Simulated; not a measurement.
# Zone-centre vibrations of LuBi₂ClO₄

LuBi₂ClO₄, tetragonal, space group P4/mmm (No. 123), with a = 3.817 Å and c = 8.811 Å. Zone-centre modes computed with PBEsol by linear response (a plane-wave cutoff of 420 eV and 8 × 8 × 4 k-points), at the computed lattice constants. Each line is drawn with a width of 6 cm⁻¹, chosen for the plot; the lines are those of transverse modes, and the longitudinal ones of polar modes lie higher.

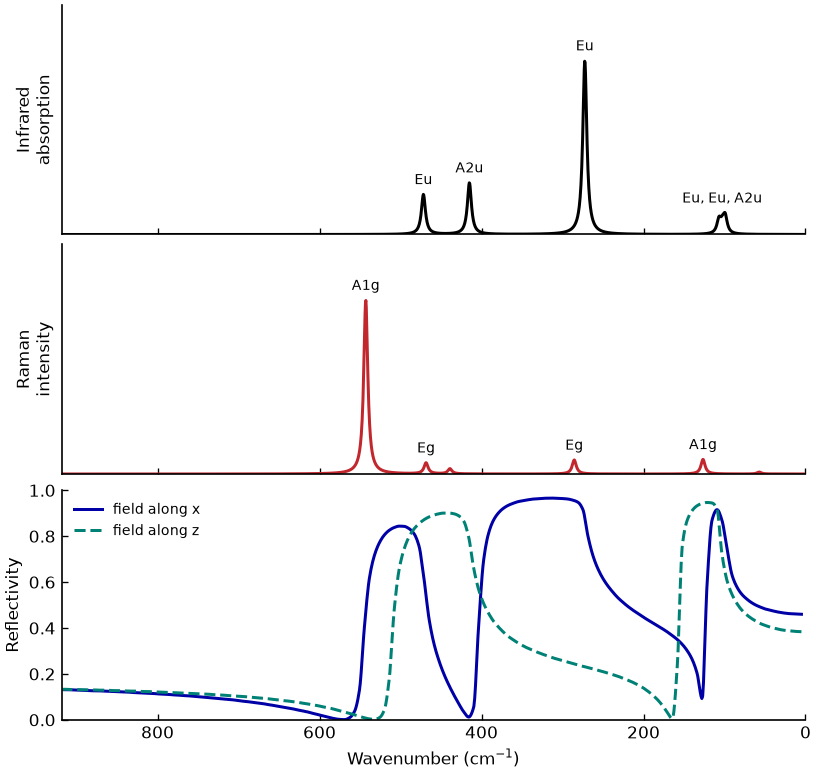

Of the 24 modes at the zone centre three are acoustic. The other 21 lie at 14 frequencies. In the infrared spectrum the Eu mode at 272.5 cm⁻¹ stands out. The strongest Raman line is the A1g one at 542.9 cm⁻¹. No mode appears in both spectra, as must be in a crystal with inversion symmetry. The modes at 190 and 308 cm⁻¹ have next to no strength in either spectrum. With the field along x more than 80 % of the light is reflected from about 100 to 115 cm⁻¹, from about 270 to 390 cm⁻¹ and from about 480 to 520 cm⁻¹: reststrahlen bands. The reflectivity treats each mode as an oscillator whose damping is assumed to be 2 % of its frequency.

Run time: 20 s on 1 × NVIDIA GB200 with 16 threads of Arm Neoverse V2, shared host (DFPT phonons and Raman tensors, PBEsol, LuBi2ClO4, 8 atoms, k-mesh 8×8×4, cutoff 420 eV).
